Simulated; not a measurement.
# V_Cl (+1) in a 24-atom cell of SrClF (P4/nmm), part 2 of 2

How does the lattice of SrClF (P4/nmm) respond to V_Cl at charge +1, and which states lie at the filling edge? The model is a cell of 24 host atoms with 1 Cl taken out.

Plane-wave PAW DFT, PBEsol; relaxation and single points of a defect supercell at fixed charge in a uniform background.

So far: Starting point; Relaxing the atoms, PBEsol.

## (3) Levels and charges at this geometry

Level of this step: plane-wave PAW DFT, PBEsol; single point of a charged defect supercell on the structure relaxed with PBEsol; PAW set soft_1.

The relaxed structure is kept and the sampling changed to a 2×2×2 shifted mesh. This run also reports how far each state near the gap is spread.

The sampling is now a 2×2×2 shifted mesh.

File qp1.point/input.yaml:

```yaml
crystal:
  checkpoint: "../qp1.relax.run"
  host: checkpoint
total_charge: 1
basis:
  ecutwfc: 420
  xc_grid: 2
hamiltonian:
  xc: pbesol
  pseudopotentials: { kind: paw, paw: { folder: soft_1 }, xc_functional: pbe }
kpoints:
  mp_grid: { grid: [2, 2, 2], shift: [0.5, 0.5, 0.5] }
scf:
  occupations: { method: fermi_dirac, width: 0.01 }
  max_iter: 60
output:
  forces: true
  eigenvalues: true
  charged_corrections:
    epsilon: [3.01, 3.01, 2.95]
    static_epsilon: [8.94, 8.94, 8.62]
    defect_position: [0.821808, 0.571808, 0.75]
  eigenstates: { localisation: true }
  populations: true
  band_densities: [{ bands: [v1, v1] }, { bands: [c1, c1] }]
  write_density: true
  write_potential: true
  volumetric_format: npy
checkpoint:
  read: "../qp1.relax.run"
  write: "../qp1.point.run"
  compress: false
  write_wavefunctions: false
  write_every: 100000
```

Started as:

```
$ dft run input.yaml --threads 4 --pin off --max-ram 15073MiB --backend cpu --events-out ev --progress --plain --runs-dir out
```

Numbers of over 12 decimals in the logs are rounded to 6 here.

The log of the run:

```text
[...]
Warning: the atoms were moved onto the symmetric positions of the space group found under crystal.symmetry.tolerance 1.0e-5 (fractional; [...]
Warning: at least one further symmetry operation maps every atom of the structure, as the run holds it, onto an atom to within 3.13e-5 (fractional), and is not used: no operation is sought that the atoms, as the run holds them, miss by more than 2.00e-5, [...]
Warning: checkpoint.read: the run can stay near the saved state's solution: 22 site(s) moved relative to the saved geometry (max |Δs| = 7.622e-6 fractional); [...]
crystal.checkpoint: the structure is that of <dir>, a `relax` run, at its step 5: its result, under pbesol at a charge of 1 e; 23 atoms read, 0 with a starting moment; crystal.structure_sha256 for this input is
[...]
Crystal: 23 atoms, lattice volume = 461.544 Å³
Basis set: ecut = 420 eV, 9051 PW (Γ), exchange–correlation on 128×128×128 points (8 copies of the dense FFT grid, shifted against one another)
Bands: 115, of which v1, the nominal top of the filled ones, is band 92 counted from 1 (91 counted from 0)
Symmetry: 2 space group operations
[...]
k-points: 3 of 8 (time reversal used)
[...]
iter 1 solved again at ethr=2.88e-6 eV; its pass at ethr=3.10e-3 eV (dr2=5.29e-3 eV) is discarded
[...]
SCF iter   8: F=-41828.039246 eV  HF=-41828.039246 eV  |F-HF|=2.35e-8  |Δ(HF+E_count)|=   6.07e-8  Δρ=1.43e-6  dr2=1.05e-8  ethr=5.43e-11  ⟨swp⟩=12.7  Hψ=2607  notcnv=0
SCF 1 converged in 8 iterations: F = -41828.039246 eV  dr2 = 1.05e-8
[...]
SCF converged after 8 iterations
Free energy (F): -41828.039246 eV
[...]
Internal energy: -41828.039246 eV  (E = F + TS)
E sigma→0 (E₀):  -41828.039246 eV
Fermi energy:    6.994824 eV
[...]
--- Forces (eV/Å), atoms counted from 1 ---
  atom   1  Sr     0.02076090    -0.02076090     0.02235125
  atom   2  Sr    -0.02068532    -0.02060959     0.02225779
  atom   3  Sr     0.02060959     0.02068532     0.02225779
  atom   4  Sr    -0.02066596     0.02066596     0.02237440
  [... 2 atoms left out ...]
  atom   7  Sr     0.00002523    -0.00002523    -0.02767239
  [... 7 atoms left out ...]
  atom  15  Cl     0.01434194     0.01428857    -0.00794102
  [... 1 atom left out ...]
  atom  17  F      0.00006512     0.01949694    -0.00641087
  [... 1 atom left out ...]
  atom  19  F     -0.00004860    -0.01937975    -0.00656188
  atom  20  F      0.01937975     0.00004860    -0.00656188
  atom  21  F     -0.01949694    -0.00006512    -0.00641087
  [... 2 atoms left out ...]
  max |Σ_I F_I| component: 3.57e-5 eV/Å
[...]
F Makov-Payne    = n/a  (the rows are of the electrons' constant alone; dft place-levels tells what screens the charge)
[...]
--- Band table (eV) ---
[...]
[... further k-points left out ...]
--- Löwdin populations: 23 sites ---
  site symbol       q [e]
     0     Sr      8.2980
     1     Sr      8.2980
     2     Sr      8.2980
     3     Sr      8.2980
  [... 2 atoms left out ...]
     6     Sr      8.3047
  [... 7 atoms left out ...]
    14     Cl      7.6870
  [... 1 atom left out ...]
    16      F      7.7699
  [... 1 atom left out ...]
    18      F      7.7699
    19      F      7.7699
    20      F      7.7699
  [... 2 atoms left out ...]
  spilling = 0.008733 (of n_electrons = 184.000000)
--- Band densities, each state counted as filled ---
  window                                       electrons  max residual (eV)  cut levels
  bands: [v1, v1]                               2.000000             3.4e-9           1
  bands: [c1, c1]                               2.000000             3.4e-4           0
```

Wall time 9.4 s (4 threads of Arm Neoverse V2, shared host); peak memory 1.1 GiB.

The column dr2 measures how far the density is from self-consistency, as an energy; F and HF (Harris–Foulkes) agree once it is small.

Under PBEsol at a 2×2×2 shifted mesh the largest force component on this structure is 0.03 eV/Å.

From eigenstates.tsv, first k-point; energies on the run's zero. The participation number counts the atoms that a state is spread over, of 23; bands count from 0.

| spin | band | energy (eV) | occupation | participation | largest share on | share |
| --- | --- | --- | --- | --- | --- | --- |
| both | 86 | 4.160 | 2.00 | 7.5 | Cl10 | 0.21 |
| both | 87 | 4.208 | 2.00 | 8.7 | Cl10 | 0.15 |
| both | 88 | 4.315 | 2.00 | 5.6 | Cl10 | 0.27 |
| both | 89 | 4.330 | 2.00 | 6.7 | Cl10 | 0.24 |
| both | 90 | 4.330 | 2.00 | 6.7 | Cl10 | 0.24 |
| both | 91 | 4.356 | 2.00 | 6.4 | Cl10 | 0.23 |
| both | 92 | 9.931 | 0.00 | 14.0 | Sr7 | 0.12 |
| both | 93 | 11.446 | 0.00 | 12.8 | Sr1 | 0.15 |
| both | 94 | 11.446 | 0.00 | 12.8 | Sr2 | 0.15 |
| both | 95 | 11.808 | 0.00 | 11.9 | Sr7 | 0.22 |
| both | 96 | 12.049 | 0.00 | 16.7 | Sr5 | 0.10 |

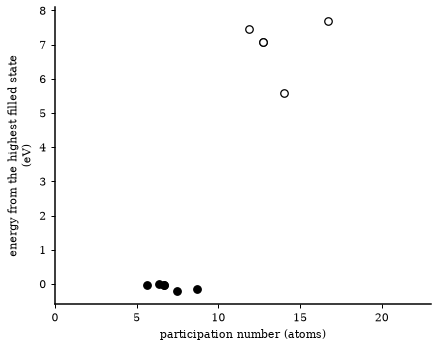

States next to the filling edge at the first k-point: energy against spread. Filled marks are occupied, open marks empty.

Under PBEsol at the first k-point of a 2×2×2 shifted mesh, the highest filled state is spread over 6 of 23 atoms, and the lowest empty one, 5.58 eV above it, is spread over 14 of 23 atoms.

Valence electrons by atom (Löwdin), nearest atoms first, with the excess over far atoms of the same element, which can also hold differences between inequivalent host sites (the log counts sites from 0):

| atom | distance from the centre (Å) | electrons | excess |
| --- | --- | --- | --- |
| Sr7 | 3.10 | 8.305 | -0.008 |
| F17 | 3.11 | 7.770 | 0.002 |
| F20 | 3.11 | 7.770 | 0.002 |
| F21 | 3.12 | 7.770 | 0.002 |
| F19 | 3.12 | 7.770 | 0.002 |
| Sr2 | 3.15 | 8.298 | -0.014 |
| Sr1 | 3.16 | 8.298 | -0.014 |
| Sr4 | 3.16 | 8.298 | -0.014 |

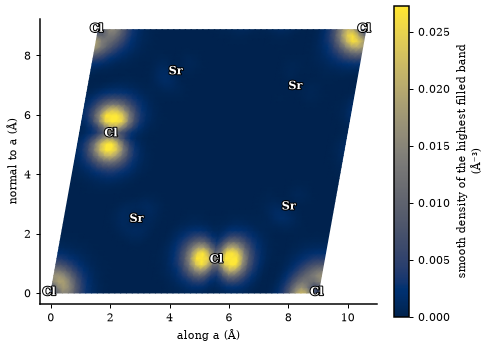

Smooth density of the highest filled band in the ab plane at fractional z = 0.750, through the centre, with atoms of Sr and Cl within 0.45 Å of it.

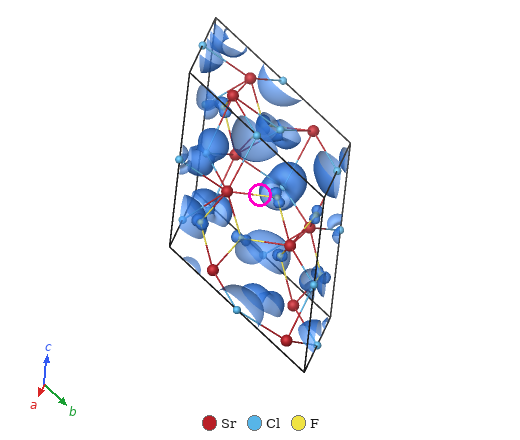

Surface of smooth density of the highest filled band = 0.013 Å⁻³, which holds about 70 % of the integral of its size. A ring marks the centre wherever it is empty.

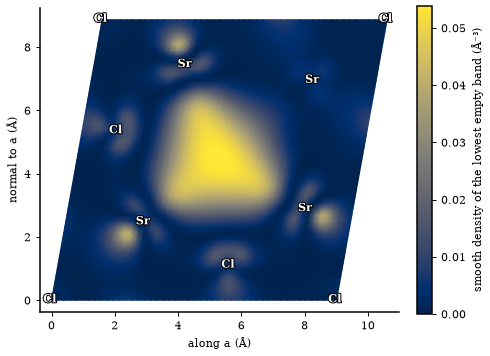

Smooth density of the lowest empty band in the ab plane at fractional z = 0.750, through the centre, with atoms of Sr and Cl within 0.45 Å of it.

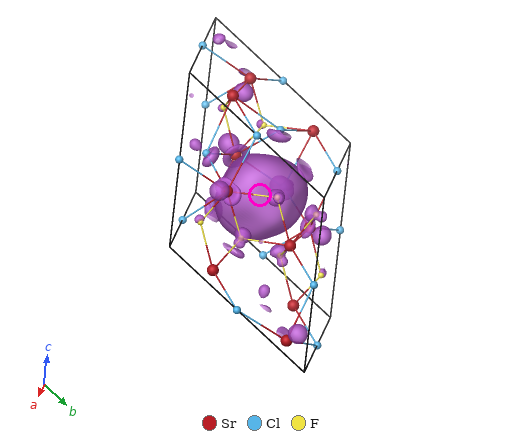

Surface of smooth density of the lowest empty band = 0.011 Å⁻³, which holds about 70 % of the integral of its size. A ring marks the centre wherever it is empty.

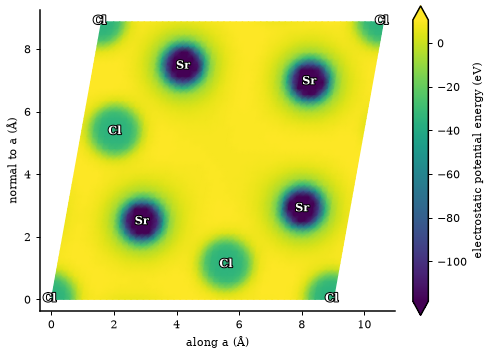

Electrostatic potential energy in the ab plane at fractional z = 0.750, through the centre, with atoms of Sr and Cl within 0.45 Å of it. With pseudopotentials it is smooth inside the atoms' cores, unlike the true potential.

## (4) Single point on the relaxed structure

The energy is taken again at a 2×2×2 shifted mesh, on the same structure.

File qp1.s4/input.yaml:

```yaml
crystal:
  checkpoint: "../qp1.relax.run"
  host: checkpoint
total_charge: 1
basis:
  ecutwfc: 420
  xc_grid: 2
hamiltonian:
  xc: pbesol
  pseudopotentials: { kind: paw, paw: { folder: soft_1 }, xc_functional: pbe }
kpoints:
  mp_grid: { grid: [2, 2, 2], shift: [0.5, 0.5, 0.5] }
scf:
  occupations: { method: fermi_dirac, width: 0.01 }
  max_iter: 60
  eigensolver: { kind: davidson }
output:
  forces: true
  eigenvalues: true
  charged_corrections:
    epsilon: [3.01, 3.01, 2.95]
    static_epsilon: [8.94, 8.94, 8.62]
    defect_position: [0.821808, 0.571808, 0.75]
checkpoint:
  write: "../qp1.s4.run"
  compress: false
  write_wavefunctions: false
  write_every: 100000
```

The log of the run:

```text
[...]
Crystal: 23 atoms, lattice volume = 461.544 Å³
Basis set: ecut = 420 eV, 9051 PW (Γ), exchange–correlation on 128×128×128 points (8 copies of the dense FFT grid, shifted against one another)
Bands: 115, of which v1, the nominal top of the filled ones, is band 92 counted from 1 (91 counted from 0)
Symmetry: 2 space group operations
[...]
k-points: 3 of 8 (time reversal used)
[...]
SCF iter   1: F=—  HF=-41853.462909 eV  |F-HF|=—  |Δ(HF+E_count)|=         —  Δρ=1.49e-1  dr2=1.02e2  ethr=1.00e-1  ⟨swp⟩=7.7  Hψ=1241  notcnv=0
[...]
SCF iter   6: F=—  HF=-41828.036375 eV  |F-HF|=—  |Δ(HF+E_count)|=   7.14e-3  Δρ=1.78e-3  dr2=1.09e-2  ethr=1.20e-5  ⟨swp⟩=6.3  Hψ=927  notcnv=0  defer=2
[...]
SCF converged after 11 iterations
Free energy (F): -41828.039246 eV
[...]
Internal energy: -41828.039246 eV  (E = F + TS)
E sigma→0 (E₀):  -41828.039246 eV
Fermi energy:    6.994425 eV
[...]
--- Forces (eV/Å), atoms counted from 1 ---
  atom   1  Sr     0.02065019    -0.02065019     0.02247431
  atom   2  Sr    -0.02057525    -0.02049497     0.02237929
  atom   3  Sr     0.02049497     0.02057525     0.02237929
  atom   4  Sr    -0.02055148     0.02055148     0.02249567
  [... 2 atoms left out ...]
  atom   7  Sr     0.00002498    -0.00002498    -0.02799777
  [... 7 atoms left out ...]
  atom  15  Cl     0.01434868     0.01429512    -0.00794055
  [... 1 atom left out ...]
  atom  17  F      0.00006528     0.01949659    -0.00641077
  [... 1 atom left out ...]
  atom  19  F     -0.00004847    -0.01937984    -0.00656238
  atom  20  F      0.01937984     0.00004847    -0.00656238
  atom  21  F     -0.01949659    -0.00006528    -0.00641077
  [... 2 atoms left out ...]
  max |Σ_I F_I| component: 1.60e-5 eV/Å
[...]
--- Band table (eV) ---
[...]
[... further k-points left out ...]
```

Wall time 10 s (4 threads); peak memory 1.1 GiB.

Under PBEsol at a 2×2×2 shifted mesh the largest force component on this structure is 0.03 eV/Å. Filled and empty levels lie 5.16 eV apart.

## (5) Single point

The energy is taken again at a 2×2×2 shifted mesh, on the same structure.

qp1.s5/input.yaml, as its differences from qp1.s4/input.yaml of step 4:

```diff
@@ -15,3 +15,3 @@
   max_iter: 60
-  eigensolver: { kind: davidson }
+  mixing: { algorithm: broyden }
 output:
@@ -24,3 +24,3 @@
 checkpoint:
-  write: "../qp1.s4.run"
+  write: "../qp1.s5.run"
   compress: false
```

The log of the run:

```text
[...]
Crystal: 23 atoms, lattice volume = 461.544 Å³
Basis set: ecut = 420 eV, 9051 PW (Γ), exchange–correlation on 128×128×128 points (8 copies of the dense FFT grid, shifted against one another)
Bands: 115, of which v1, the nominal top of the filled ones, is band 92 counted from 1 (91 counted from 0)
Symmetry: 2 space group operations
[...]
k-points: 3 of 8 (time reversal used)
[...]
SCF iter   1: F=—  HF=-41854.070494 eV  |F-HF|=—  |Δ(HF+E_count)|=         —  Δρ=1.50e-1  dr2=1.03e2  ethr=3.10e-3  ⟨swp⟩=12.0  Hψ=2258  notcnv=0  defer=23
[...]
SCF iter  12: F=-41828.039246 eV  HF=-41828.039246 eV  |F-HF|=1.45e-7  |Δ(HF+E_count)|=   7.52e-7  Δρ=3.55e-6  dr2=3.81e-8  ethr=5.43e-11  ⟨swp⟩=21.0  Hψ=2070  notcnv=0
SCF 1 converged in 12 iterations: F = -41828.039246 eV  dr2 = 3.81e-8
[...]
SCF converged after 12 iterations
Stability not checked: this state was not tested for a lower state beside it, because the mixer in use, unlike msr1, does not test its closes by its own steps (another_mixer; see scf.mixing.algorithm and scf.lower_state_search)
Free energy (F): -41828.039246 eV
[...]
Internal energy: -41828.039246 eV  (E = F + TS)
E sigma→0 (E₀):  -41828.039246 eV
Fermi energy:    6.994530 eV
[...]
--- Forces (eV/Å), atoms counted from 1 ---
  atom   1  Sr     0.02070516    -0.02070516     0.02242736
  atom   2  Sr    -0.02062962    -0.02055403     0.02233331
  atom   3  Sr     0.02055403     0.02062962     0.02233331
  atom   4  Sr    -0.02061035     0.02061035     0.02244948
  [... 2 atoms left out ...]
  atom   7  Sr     0.00002558    -0.00002558    -0.02793096
  [... 7 atoms left out ...]
  atom  15  Cl     0.01434598     0.01429262    -0.00794106
  [... 1 atom left out ...]
  atom  17  F      0.00006511     0.01950466    -0.00640652
  [... 1 atom left out ...]
  atom  19  F     -0.00004857    -0.01938753    -0.00655741
  atom  20  F      0.01938753     0.00004857    -0.00655741
  atom  21  F     -0.01950466    -0.00006511    -0.00640652
  [... 2 atoms left out ...]
  max |Σ_I F_I| component: 5.31e-5 eV/Å
[...]
--- Band table (eV) ---
[...]
[... further k-points left out ...]
```

Elapsed: 8.2 s, on 4 threads; peak memory 1 GiB.

Under PBEsol at a 2×2×2 shifted mesh the largest force component on this structure is 0.03 eV/Å. Filled and empty levels lie 5.16 eV apart.

## (6) A series in threads

qp1.s0/input.yaml, as its differences from qp1.s5/input.yaml of step 5:

```diff
@@ -15,3 +15,2 @@
   max_iter: 60
-  mixing: { algorithm: broyden }
 output:
@@ -24,3 +23,3 @@
 checkpoint:
-  write: "../qp1.s5.run"
+  write: "../qp1.s0.run"
   compress: false
```

Single points on the same structure, on Arm Neoverse V2, shared host:

| setting | threads | energy less the last (eV) | largest force (eV/Å) | SCF cycles | time | peak memory (GiB) |
| --- | --- | --- | --- | --- | --- | --- |
| 1 | 1 | 0.0000 | 0.032 | 12 | 32 s | 0.70 |
| 2 | 2 | 0.0000 | 0.032 | 12 | 16 s | 0.87 |
| 4 | 4 | 0.0000 | 0.032 | 12 | 8.5 s | 1.0 |
| 8 | 4 | 0.0000 | 0.032 | 12 | 8.9 s | 1.0 |

From the caveats of place-levels on the PBEsol run of this state at a 2×2×2 shifted mesh, each cut to its opening words:

- charge +1: its alignment with the host at atomic sites is doubtful: the cell is too small to show whether the defect's potential has decayed: take a larger one

## (7) Outcome

```json
{
 "charge": "+1",
 "total moment": "none, the run has no spin polarisation",
 "energy gained in the first finished relaxation of this state as set up": "0.51 eV, from the randomly displaced start",
 "largest displacement from the ideal sites": "0.14 Å",
 "atoms nearest to the centre": "Sr 3.10, F 3.11, F 3.11, F 3.12, F 3.12, Sr 3.15, Sr 3.16, Sr 3.16, Sr 3.18 Å",
 "correction by place-levels, image charge and alignment (PBEsol)": "-0.18 eV",
 "highest filled state at the first k-point": "spread over 6 of 23 atoms",
 "lowest empty state at the first k-point": "5.58 eV above it, spread over 14 of 23 atoms"
}
```

In words: At charge +1 the cell relaxes by 0.51 eV from its start (a figure that depends in part on that start) in its first finished relaxation; after the last one (PBEsol) atoms stand up to 0.14 Å from the ideal sites; at the first k-point the highest filled state is spread over 6 of 23 atoms and the lowest empty one lies 5.58 eV above it. place-levels (PBEsol) holds charge +1 at 0 μB, and puts (+1/0) at 4.45 eV above the valence top, with a gap of 5.71 eV. The energy fell by 0.510 eV from the randomly displaced start; against the sites as typed, Cl12 ends farthest off, by 0.14 Å, once the mean shift is taken out. Against a neutral run at the same places, place-levels reads the difference in charge as narrow (0.66 Å where it is widest against the cell, wide from 1.22 Å); the carrier so read can be that of either run. Keep in mind: the images are only 8.2 Å apart; PBEsol makes the gap too small and tends to spread out bound carriers.

[Logs are printed without paths, hosts, clocks, repeated set-up lines and the standing remarks that a program may print on its own settings, such as how far it seeks lower states.]

[Hosts, paths, dates, database ids (printed as entryN), source tags and the programs' standing remarks are cut or masked in the printed files.]

[A defect's name tells the site on which it was built; relaxed atoms can leave that site.]

[For some hosts the program warned that the k-mesh of the response run may be too coarse for force constants and the static dielectric constant; such warnings are not shown here.]
